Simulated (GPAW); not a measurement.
# Core-hole calculation of the Al K edge in NbAl3 (I4/mmm), part 2 of 3

How do site, polarisation and core hole shape the Al K edge of NbAl3 (I4/mmm)?

GPAW 26.7.0; X-ray absorption from dipole matrix elements to empty bands, plane-wave PAW LDA.

So far. Step 4 (Spectrum without a core hole, Al atom 4): Main maxima below 24 eV (height): 1.6 eV (0.94), 4.2 eV (0.89), 9.5 eV (1.36) and 17.0 eV (1.27). 

### Step 5. Supercell without a hole, the energy reference

Level of this step: plane-wave PAW DFT, LDA, self-consistent field (GPAW).

The photon energy needs a difference of total energies, so the cell and mesh of the coming hole run are first run without a hole.

Input file scf.py:

```python
import numpy as np
from ase import Atoms
from ase.parallel import parprint, paropen
from gpaw import GPAW, PW, FermiDirac, Mixer, MixerDif, setup_paths
from gpaw.test import gen
setup_paths.insert(0, '.')
gen('Al', name='nch1s', xcname='LDA', corehole=(1, 0, 0), write_xml=True)
from gpaw.mpi import world
world.barrier()

atoms = Atoms('Nb4Al12',
    cell=[[3.83396585, -3.83396585, 0],
     [-3.83396585, -3.83396585, 0],
     [0, 3.83396585, -8.58490071]],
    scaled_positions=[[0, 0, 0],
     [0.75, 0.25, 0.5],
     [0.5, 0.5, 0],
     [0.25, 0.75, 0.5],
     [0.125, 0.625, 0.75],
     [0.875, 0.875, 0.25],
     [0.625, 0.125, 0.75],
     [0.375, 0.375, 0.25],
     [0.625, 0.625, 0.75],
     [0.375, 0.875, 0.25],
     [0.125, 0.125, 0.75],
     [0.875, 0.375, 0.25],
     [0.75, 0.75, 0.5],
     [0.5, 0, 0],
     [0.25, 0.25, 0.5],
     [0, 0.5, 0]],
    pbc=True)
atoms.calc = calc = GPAW(legacy_gpaw=True, mode=PW(430, force_complex_dtype=True), xc='LDA', setups={4: 'nch1s'},
    kpts={'size': (3, 3, 3), 'gamma': True}, occupations=FermiDirac(0.1),
    charge=0, mixer=Mixer(0.1, 5, 50), maxiter=150,
    convergence={'density': 0.0001, 'eigenstates': 1e-6}, txt='scf.txt')
energy = atoms.get_potential_energy() + calc.get_reference_energy()
ef = calc.get_fermi_level()
out = dict(energy=energy, fermi=ef, forces=atoms.get_forces().tolist())
parprint(f'all-electron energy {energy:.4f} eV, Fermi level {ef:.4f} eV')
ev = np.array([[calc.get_eigenvalues(k, s) for k in range(len(calc.get_ibz_k_points()))] for s in range(calc.get_number_of_spins())])
out['homo'], out['lumo'], out['counts'] = ev[ev < ef].max(), ev[ev > ef].min(), sorted(set((ev < ef).sum((0, 2)).tolist()))
out['filled'] = (ev[:, 0] < ef).sum(1).tolist()
import json
with paropen('out.json', 'w') as f:
    json.dump(out, f)
```

Run with:

```
$ OMP_NUM_THREADS=1 mpirun -n 4 gpaw python scf.py
```

Numbers of over 12 decimals in the logs are rounded to 6 here.

Output:

```text
Input parameters:
  convergence: {density: 0.0001,
                eigenstates: 1e-06}
  kpts: {gamma: True,
         size: (3, 3, 3)}
  maxiter: 150
  mixer: {backend: pulay,
          beta: 0.1,
          method: separate,
          nmaxold: 5,
          weight: 50}
  mode: {ecut: 430.0,
         force_complex_dtype: True,
         name: pw}
  occupations: {fixmagmom: False,
                name: fermi-dirac,
[...]
<dir> UserWarning: Initial realspace grid (27,27,45) inconsistent with symmetries.
  warnings.warn(
<dir> UserWarning: Initial realspace grid (27,27,45) inconsistent with symmetries.
  warnings.warn(
<dir> UserWarning: Using symmetrized grid: (45,45,45).

  warnings.warn('Using symmetrized grid: ({},{},{}).\n'.format(*N_c))
<dir> UserWarning: Using symmetrized grid: (45,45,45).

  warnings.warn('Using symmetrized grid: ({},{},{}).\n'.format(*N_c))
all-electron energy -494225.7759 eV, Fermi level 8.7666 eV
[key lines of the parts left out:]
Converged after 20 iterations.
Dipole moment: (-0.000000, 0.000000, -0.000000) |e|*Ang
Free energy:   -102.653667
Fermi level: 8.76662
```

Elapsed: 37 s, on 4 MPI ranks of AMD EPYC 9R14 (Zen 4), shared host; peak memory 0.31 GiB.

Reference energy: -494225.776 eV with the cores included.

### Step 6. Spectrum with XCH, Al atom 2

The holes are 5.4 Å apart. In GPAW the data set carries the hole's charge, so charge=0 means a charged cell and charge=-1 a neutral one. The excited electron is kept in the cell, where it fills the lowest empty states and screens the hole. After the field has converged, empty bands are computed with the density fixed and the dipole matrix elements are summed.

Input file xas.py:

```python
import numpy as np
from ase import Atoms
from ase.parallel import parprint, paropen
from gpaw import GPAW, PW, FermiDirac, Mixer, MixerDif, setup_paths
from gpaw.test import gen
setup_paths.insert(0, '.')
gen('Al', name='fch1s', xcname='LDA', corehole=(1, 0, 1), write_xml=True)
from gpaw.mpi import world
world.barrier()

atoms = Atoms('Nb4Al12',
    cell=[[3.83396585, -3.83396585, 0],
     [-3.83396585, -3.83396585, 0],
     [0, 3.83396585, -8.58490071]],
    scaled_positions=[[0, 0, 0],
     [0.75, 0.25, 0.5],
     [0.5, 0.5, 0],
     [0.25, 0.75, 0.5],
     [0.125, 0.625, 0.75],
     [0.875, 0.875, 0.25],
     [0.625, 0.125, 0.75],
     [0.375, 0.375, 0.25],
     [0.625, 0.625, 0.75],
     [0.375, 0.875, 0.25],
     [0.125, 0.125, 0.75],
     [0.875, 0.375, 0.25],
     [0.75, 0.75, 0.5],
     [0.5, 0, 0],
     [0.25, 0.25, 0.5],
     [0, 0.5, 0]],
    pbc=True)
atoms.calc = calc = GPAW(legacy_gpaw=True, mode=PW(430, force_complex_dtype=True), xc='LDA', setups={4: 'fch1s'},
    kpts={'size': (3, 3, 3), 'gamma': True}, occupations=FermiDirac(0.1),
    charge=-1, mixer=Mixer(0.1, 5, 50), maxiter=150,
    convergence={'density': 0.0001, 'eigenstates': 1e-6}, txt='scf.txt')
energy = atoms.get_potential_energy() + calc.get_reference_energy()
ef = calc.get_fermi_level()
out = dict(energy=energy, fermi=ef, forces=atoms.get_forces().tolist())
parprint(f'all-electron energy {energy:.4f} eV, Fermi level {ef:.4f} eV')
ev = np.array([[calc.get_eigenvalues(k, s) for k in range(len(calc.get_ibz_k_points()))] for s in range(calc.get_number_of_spins())])
out['homo'], out['lumo'], out['counts'] = ev[ev < ef].max(), ev[ev > ef].min(), sorted(set((ev < ef).sum((0, 2)).tolist()))
out['filled'] = (ev[:, 0] < ef).sum(1).tolist()

from ase.units import Ha
from gpaw.xas import dipole_matrix_elements
nb = int(calc.get_number_of_electrons() / 2) + 173
top, nb = nb, nb + 8 + nb // 12
nscf = calc.fixed_density(kpts={'size': (4, 4, 4), 'gamma': True}, nbands=nb,
    convergence={'bands': top, 'eigenstates': 5e-3}, maxiter=60, txt='nscf.txt')
cell = atoms.cell.array
ops = [cell.T @ U.T @ np.linalg.inv(cell.T) for U in nscf.wfs.kd.symmetry.op_scc]
E = np.arange(-6, 34, 0.1)
fwhm = np.interp(E, [4, 25], [0.9, 3.5])
Y, X, zero, highest = 0, 0, 1e9, 1e9
for spin in range(nscf.get_number_of_spins()):
    wfs = nscf.wfs
    mine = wfs.bd.get_slice()  # this rank's bands
    A = dipole_matrix_elements(wfs.setups[4])
    eps = np.zeros((wfs.kd.nibzkpts, nb))
    d = np.zeros((3, A.shape[1], wfs.kd.nibzkpts, nb), complex)
    for kpt in wfs.kpt_u:
        if kpt.s == spin and 4 in kpt.P_ani:
            eps[kpt.k, mine] = kpt.eps_n * Ha
            d[:, :, kpt.k, mine] = (kpt.weight * wfs.nspins / 2) ** 0.5 * np.inner(A, kpt.P_ani[4])
    world.sum(eps)
    world.sum(d)
    T = np.einsum('amkn,bmkn->abkn', d, d.conj()).real
    T = sum(np.einsum('ai,ijkn,bj->abkn', R, T, R) for R in ops) / len(ops)
    empty = eps > ef
    zero, highest = min(zero, eps[empty].min()), min(highest, eps[:, top - 1].min())
    lines = [(eps, T, empty)] if spin == 0 else lines + [(eps, T, empty)]
for eps, T, empty in lines:
    f = np.einsum('aakn->akn', T).reshape(3, -1)
    x = eps.ravel() - zero
    w = np.interp(x, E, fwhm) / 2.35482
    g = np.exp(-0.5 * ((E[:, None] - x) / w) ** 2) / (w * (2 * np.pi) ** 0.5)
    Y = Y + (f * empty.ravel()) @ g.T
    X = X + (f * ~empty.ravel()) @ g.T
out.update(E=E.round(2).tolist(), xas=Y.tolist(), xes=X.tolist(), zero=zero, valid=highest - zero, nk=len(eps), nb=nb)
for i in range(0, len(E), 10):
    parprint(f'{E[i]:7.2f}', *(f'{v:10.3e}' for v in Y[:, i]))
import json
with paropen('out.json', 'w') as f:
    json.dump(out, f)
```

Run with:

```
$ OMP_NUM_THREADS=1 mpirun -n 4 gpaw python xas.py
```

Output:

```text
Input parameters:
  charge: -1
  convergence: {density: 0.0001,
                eigenstates: 1e-06}
  kpts: {gamma: True,
         size: (3, 3, 3)}
  maxiter: 150
  mixer: {backend: pulay,
          beta: 0.1,
          method: separate,
          nmaxold: 5,
          weight: 50}
  mode: {ecut: 430.0,
         force_complex_dtype: True,
         name: pw}
  occupations: {fixmagmom: False,
                name: fermi-dirac,
                width: 0.1}
  setups: {4: fch1s}

Initialize ...

[... PAW data sets ...]

Reference energy: -492550.137271  # eV

Spin-paired calculation

[... convergence settings ...]
Symmetries present (total): 2
  [... symmetry matrices ...]

27 k-points: 3 x 3 x 3 Monkhorst-Pack grid
10 k-points in the irreducible part of the Brillouin zone
       k-points in crystal coordinates                weights
   0:     0.00000000    0.00000000    0.00000000          1/27
   1:     0.00000000    0.00000000    0.33333333          2/27
   2:     0.33333333   -0.33333333   -0.33333333          2/27
   3:     0.33333333   -0.33333333    0.00000000          2/27
   4:     0.33333333   -0.33333333    0.33333333          2/27
   5:     0.33333333    0.00000000   -0.33333333          4/27
   6:     0.33333333    0.00000000    0.00000000          4/27
   7:     0.33333333    0.00000000    0.33333333          4/27
   8:     0.33333333    0.33333333   -0.33333333          2/27
   9:     0.33333333    0.33333333    0.33333333          4/27

Wave functions: Plane wave expansion
  Cutoff energy: 430.000 eV
  Number of coefficients (min, max): 5081, 5125
  Pulay-stress correction: 0.000000 eV/Ang^3 (de/decut=0.000000)
  Using FFTW library
  Wavefunction extrapolation:
    Improved wavefunction reuse through dual PAW basis

Occupation numbers: Fermi-Dirac:
  width: 0.1000  # eV

Eigensolver
   Davidson(niter=2)

Densities:
  Coarse grid: 45*45*45 grid
  Fine grid: 90*90*90 grid
  Total Charge: 0.000000

Density mixing:
  Method: separate
  Backend: pulay
  Linear mixing parameter: 0.1
  old densities: 5
  Width of damping distribution: 1.1
  Damping of long wavelength oscillations: 50

[... Hamiltonian set-up ...]
Number of atoms: 16
Number of atomic orbitals: 100
Number of bands in calculation: 58
Number of valence electrons: 89
Bands to converge: occupied

... initialized

Initializing position-dependent things.

Density initialized from atomic densities
Creating initial wave functions:
  58 bands from LCAO basis set

               Nb
         Al        Al
             Nb

              Al
        Al     AlAl
         Nb Al     Nb
             Al Al
           Al       Al
              Al

Atomic positions and initial magnetic moments

Positions:
   0 Nb     0.000000    0.000000    0.000000    ( 0.0000,  0.0000,  0.0000)
   1 Nb     1.916983   -1.916983   -4.292450    ( 0.0000,  0.0000,  0.0000)
   2 Nb     0.000000   -3.833966    0.000000    ( 0.0000,  0.0000,  0.0000)
   3 Nb    -1.916983   -1.916983   -4.292450    ( 0.0000,  0.0000,  0.0000)
   4 Al    -1.916983    0.000000   -6.438676    ( 0.0000,  0.0000,  0.0000)
   5 Al     0.000000   -5.750949   -2.146225    ( 0.0000,  0.0000,  0.0000)
   6 Al     1.916983    0.000000   -6.438676    ( 0.0000,  0.0000,  0.0000)
[...]
13 Al     1.916983   -1.916983    0.000000    ( 0.0000,  0.0000,  0.0000)
  14 Al     0.000000    0.000000   -4.292450    ( 0.0000,  0.0000,  0.0000)
  15 Al    -1.916983   -1.916983    0.000000    ( 0.0000,  0.0000,  0.0000)

Unit cell:
           periodic     x           y           z      points  spacing
  1. axis:    yes    3.833966   -3.833966    0.000000    45     0.1149
  2. axis:    yes   -3.833966   -3.833966    0.000000    45     0.1149
  3. axis:    yes    0.000000    3.833966   -8.584901    45     0.1908

  Lengths:   5.422047   5.422047   9.402118
  Angles:  106.758706 106.758706  90.000000

Effective grid spacing dv^(1/3) = 0.1404

iter:   1  -124.007137
iter:   2  -115.384131   -0.58  -0.88
iter:   3  -113.023912   -0.66  -1.02
iter:   4  -112.540646   -1.10  -1.12
iter:   5  -112.332289   -1.46  -1.23
iter:   6  -112.317196   -2.97  -2.03
iter:   7  -112.352346c  -1.96  -2.08
iter:   8  -112.342466c  -1.69  -2.01
iter:   9  -112.290181   -2.73  -2.31
iter:  10  -112.290216   -3.28  -2.78
iter:  11  -112.290453c  -3.60  -2.80
iter:  12  -112.289231c  -4.46  -3.03
iter:  13  -112.289103c  -4.60  -3.39
iter:  14  -112.289232c  -5.08  -3.47
iter:  15  -112.289182c  -6.88c -3.79
iter:  16  -112.289128c  -5.73  -3.83
iter:  17  -112.289261c  -5.33  -3.80
iter:  18  -112.289139c  -5.53  -3.88
iter:  19  -112.289165c  -7.33c -4.14c

Converged after 19 iterations.

Dipole moment: (-0.474448, 0.479997, -0.073637) |e|*Ang

Energy contributions relative to reference atoms: (reference = -492550.137271)

Kinetic:        +64.691196
Potential:      -57.850608
External:        +0.000000
XC:            -118.882242
Entropy (-ST):   -0.115159
Local:           -0.189932
SIC:             +0.000000
--------------------------
Free energy:   -112.346744
Extrapolated:  -112.289165

Showing only first 2 kpts
 Kpt  Band  Eigenvalues  Occupancy
  0    42      8.64626    1.98527
  0    43      8.64626    1.98527
  0    44      8.84712    1.89522
  0    45      9.01352    1.54805

  1    42      8.88702    1.84775
  1    43      8.97043    1.68105
  1    44      9.18856    0.74608
[...]
Fermi level: 9.13664

No gap
No difference between direct/indirect transitions

Forces in eV/Ang:
  0 Nb    0.28056    0.00000    0.52302
  1 Nb    0.00000   -0.28056   -0.52301
  2 Nb   -0.28056    0.00000    0.52302
  3 Nb    0.00000    0.28056   -0.52301
  4 Al    0.00000    0.00000   -0.00001
  5 Al    0.00000    0.00000    0.00001
  6 Al   -0.00000    0.00000   -0.00001
[...]
13 Al   -0.00000   -0.07663   -0.08150
 14 Al    0.07663    0.00000    0.08150
 15 Al   -0.00000    0.07663   -0.08150
Scalar-relativistic atomic LDA calculation for Al (Aluminium, Z=13)
Core hole in 1s state (1s occupation: 1.0)
450 radial gridpoints.
|------------------------------------------------|
|------------------------------------------------|
[... the atom generator's iteration count ...]

Energy contributions:
-------------------------
Kinetic:     +183.893595
XC:           -14.209497
Potential:   -353.628519
-------------------------
Total:       -183.944421

state      eigenvalue         ekin         rmax
-----------------------------------------------
1s^1.0 :   -60.362648    82.057235        0.077
2s^2.0 :    -5.188665    12.296859        0.473
2p^6.0 :    -3.893101    12.072890        0.390
3s^2.0 :    -0.683483     1.740987        1.779
3p^1.0 :    -0.437761     1.323330        2.009
-----------------------------------------------
(units: Bohr and Hartree)

Generating PAW setup
Kinetic energy of the core from tauc = 179.402319
Cutoffs:
rc(s)=2.050
rc(p)=2.050
rc(d)=2.050
rc(vbar)=1.845
rc(comp)=2.050
rc(nct)=2.050

Kinetic energy of the core states: 179.088292
Charge: 1.0
Core electrons: 9.0
Valence electrons: 3.0
Pseudo-core charge: 0.169630
Shape function alpha=2.380
Pseudo-electron charge 3.431685
state    eigenvalue         norm
--------------------------------
3s(2) :    -0.683483     1.126964
*s    :     0.316517
3p(1) :    -0.437761     1.008127
*p    :     0.562239
*d    :     0.000000
--------------------------------

Diagonalizing with gridspacing h=0.050

state   all-electron     PAW
-------------------------------
3s:      -0.683483    -0.683641
3p:      -0.437761    -0.437937
*d:                   -0.137096
*f:                   -0.021062
-------------------------------
<dir> UserWarning: Initial realspace grid (27,27,45) inconsistent with symmetries.
  warnings.warn(
<dir> UserWarning: Using symmetrized grid: (45,45,45).

  warnings.warn('Using symmetrized grid: ({},{},{}).\n'.format(*N_c))
<dir> UserWarning: Initial realspace grid (27,27,45) inconsistent with symmetries.
  warnings.warn(
<dir> UserWarning: Initial realspace grid (27,27,45) inconsistent with symmetries.
  warnings.warn(
<dir> UserWarning: Using symmetrized grid: (45,45,45).

  warnings.warn('Using symmetrized grid: ({},{},{}).\n'.format(*N_c))
<dir> UserWarning: Using symmetrized grid: (45,45,45).

  warnings.warn('Using symmetrized grid: ({},{},{}).\n'.format(*N_c))
<dir> UserWarning: Initial realspace grid (27,27,45) inconsistent with symmetries.
  warnings.warn(
<dir> UserWarning: Using symmetrized grid: (45,45,45).

  warnings.warn('Using symmetrized grid: ({},{},{}).\n'.format(*N_c))
all-electron energy -492662.4264 eV, Fermi level 9.1366 eV
[...]
31.00  5.466e-06  5.466e-06  7.701e-06
  32.00  5.813e-06  5.813e-06  7.688e-06
  33.00  6.562e-06  6.559e-06  7.401e-06
```

It took 2.7 min on 4 MPI ranks; peak memory 0.62 GiB; 11 min of CPU time.

The Al K spectrum, Al atom 2, excited-electron core hole (neutral cell) (energy from the lowest empty level; intensity scaled to a mean of 1 over the first 20 eV; polarised curves are means over the symmetry-equivalent atoms):

```
E (eV)  isotropic  ε ⊥ c  ε ∥ c
  -2.0       0.00   0.00   0.00
  -0.5       0.05   0.06   0.02
   1.0       0.68   0.91   0.23
   2.5       0.61   0.62   0.57
   4.0       1.71   1.63   1.86
   5.5       1.61   1.43   1.97
   7.0       1.19   1.06   1.45
   8.5       1.29   1.35   1.18
  10.0       0.90   0.82   1.07
  11.5       0.95   0.99   0.88
  13.0       0.91   1.00   0.75
  14.5       1.02   1.16   0.75
  16.0       0.81   0.93   0.58
  17.5       0.79   0.89   0.59
  19.0       0.81   0.86   0.72
  20.5       0.73   0.71   0.77
  22.0       0.61   0.58   0.67
  23.5       0.56   0.54   0.60
  25.0       0.55   0.50   0.67
  26.5       0.59   0.49   0.80
  28.0       0.73   0.61   0.96
  29.5       0.83   0.73   1.05
  31.0       0.83   0.73   1.03
```

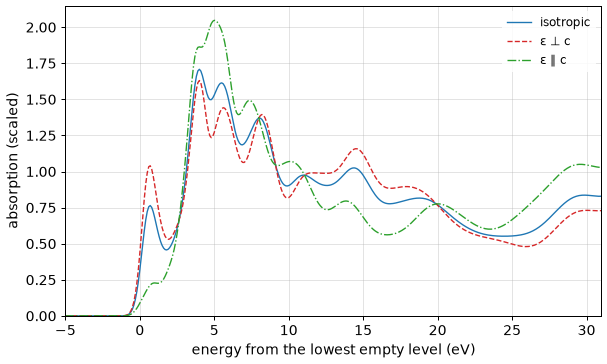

The Al K edge, Al atom 2, excited-electron core hole (neutral cell): main maxima at 4.0, 5.5 and 8.0 eV.

Main maxima below 24 eV (height): 0.7 eV (0.76), 4.0 eV (1.71), 5.5 eV (1.61), 8.0 eV (1.37), 11.0 eV (0.98), 14.4 eV (1.03) and 18.8 eV (0.82). 

The total-energy difference is 1563.35 eV. One term is added: -13.88 eV, since the hole is spin-paired here and a spin-polarised one costs that much less in the free atom (computed apart). The photon energy is then 1549.47 eV. The tabulated edge of the element is 1559 eV. The functional leaves an error in such absolute values: in the free atom LDA prices this hole 7.2 eV below PBE (computed apart), and PBE is itself good to a few eV.

### Step 7. Spectrum with XCH, Al atom 4

The holes are 5.4 Å apart. The excited electron is kept in the cell, where it fills the lowest empty states and screens the hole. After the field has converged, empty bands are computed with the density fixed and the dipole matrix elements are summed.

xas.py: that of step 6 with these lines changed.

```diff
@@ -31,3 +31,3 @@
     pbc=True)
-atoms.calc = calc = GPAW(legacy_gpaw=True, mode=PW(430, force_complex_dtype=True), xc='LDA', setups={4: 'fch1s'},
+atoms.calc = calc = GPAW(legacy_gpaw=True, mode=PW(430, force_complex_dtype=True), xc='LDA', setups={12: 'fch1s'},
     kpts={'size': (3, 3, 3), 'gamma': True}, occupations=FermiDirac(0.1),
@@ -57,3 +57,3 @@
     mine = wfs.bd.get_slice()  # this rank's bands
-    A = dipole_matrix_elements(wfs.setups[4])
+    A = dipole_matrix_elements(wfs.setups[12])
     eps = np.zeros((wfs.kd.nibzkpts, nb))
@@ -61,5 +61,5 @@
     for kpt in wfs.kpt_u:
-        if kpt.s == spin and 4 in kpt.P_ani:
+        if kpt.s == spin and 12 in kpt.P_ani:
             eps[kpt.k, mine] = kpt.eps_n * Ha
-            d[:, :, kpt.k, mine] = (kpt.weight * wfs.nspins / 2) ** 0.5 * np.inner(A, kpt.P_ani[4])
+            d[:, :, kpt.k, mine] = (kpt.weight * wfs.nspins / 2) ** 0.5 * np.inner(A, kpt.P_ani[12])
     world.sum(eps)
```

Output:

```text
Input parameters:
  charge: -1
  convergence: {density: 0.0001,
                eigenstates: 1e-06}
  kpts: {gamma: True,
         size: (3, 3, 3)}
  maxiter: 150
  mixer: {backend: pulay,
          beta: 0.1,
          method: separate,
          nmaxold: 5,
          weight: 50}
  mode: {ecut: 430.0,
         force_complex_dtype: True,
         name: pw}
  occupations: {fixmagmom: False,
[...]
warnings.warn(
<dir> UserWarning: Using symmetrized grid: (45,45,45).

  warnings.warn('Using symmetrized grid: ({},{},{}).\n'.format(*N_c))
<dir> UserWarning: Using symmetrized grid: (45,45,45).

  warnings.warn('Using symmetrized grid: ({},{},{}).\n'.format(*N_c))
all-electron energy -492662.2356 eV, Fermi level 9.0253 eV
[...]
32.00  6.750e-06  6.750e-06  7.047e-06
  33.00  7.220e-06  7.220e-06  7.114e-06
[key lines of the parts left out:]
Converged after 17 iterations.
Dipole moment: (-0.000000, 0.065545, -0.000000) |e|*Ang
Free energy:   -112.164912
Fermi level: 9.02526
```

Run time: 1.8 min. Hardware: 4 MPI ranks; peak memory 0.54 GiB.

The Al K spectrum, Al atom 4, excited-electron core hole (neutral cell) (energy from the lowest empty level; intensity scaled to a mean of 1 over the first 20 eV; polarised curves are means over the symmetry-equivalent atoms):

```
E (eV)  isotropic  ε ⊥ c  ε ∥ c
  -2.0       0.00   0.00   0.00
  -0.5       0.13   0.10   0.19
   1.0       1.57   1.02   2.69
   2.5       0.64   0.65   0.63
   4.0       0.90   0.99   0.71
   5.5       1.07   0.73   1.75
   7.0       1.59   1.77   1.22
   8.5       1.39   1.45   1.27
  10.0       1.17   1.30   0.91
  11.5       0.84   0.85   0.82
  13.0       0.68   0.60   0.84
  14.5       0.99   0.88   1.21
  16.0       1.00   0.89   1.22
  17.5       0.76   0.73   0.82
  19.0       0.62   0.67   0.54
  20.5       0.56   0.62   0.42
  22.0       0.57   0.67   0.36
  23.5       0.57   0.67   0.37
  25.0       0.55   0.61   0.43
  26.5       0.59   0.64   0.50
  28.0       0.78   0.82   0.71
  29.5       0.93   0.91   0.96
  31.0       0.92   0.89   0.98
```

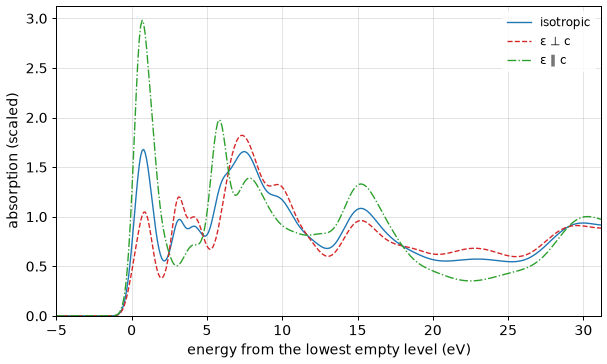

The Al K edge, Al atom 4, excited-electron core hole (neutral cell): main maxima at 0.8, 7.5 and 15.2 eV.

Main maxima below 24 eV (height): 0.8 eV (1.68), 3.2 eV (0.97), 7.5 eV (1.66) and 15.2 eV (1.08). 

The total-energy difference is 1563.54 eV. With the free-atom term of -13.88 eV for this edge, the photon energy is 1549.66 eV.

(Part 2 of 3 ends here.)

[Banner, clock and machine lines of the logs are left out without a mark of their own.]

[Logs are printed without paths, hosts, clocks, repeated set-up lines and the standing remarks that a program may print on its own settings, such as how far it seeks lower states.]

[Hosts, paths, dates, database ids (printed as entryN), source tags and the programs' standing remarks are cut or masked in the printed files.]

[Lists of maxima count a maximum above −3 eV only where it reaches 4 % of the highest in the window and stands out from its surroundings by 2 % of it (1.5 % where it reaches 55 %); shoulders and weaker maxima are passed over, and of the rest the first, up to two pre-edge ones and the few strongest are named.]
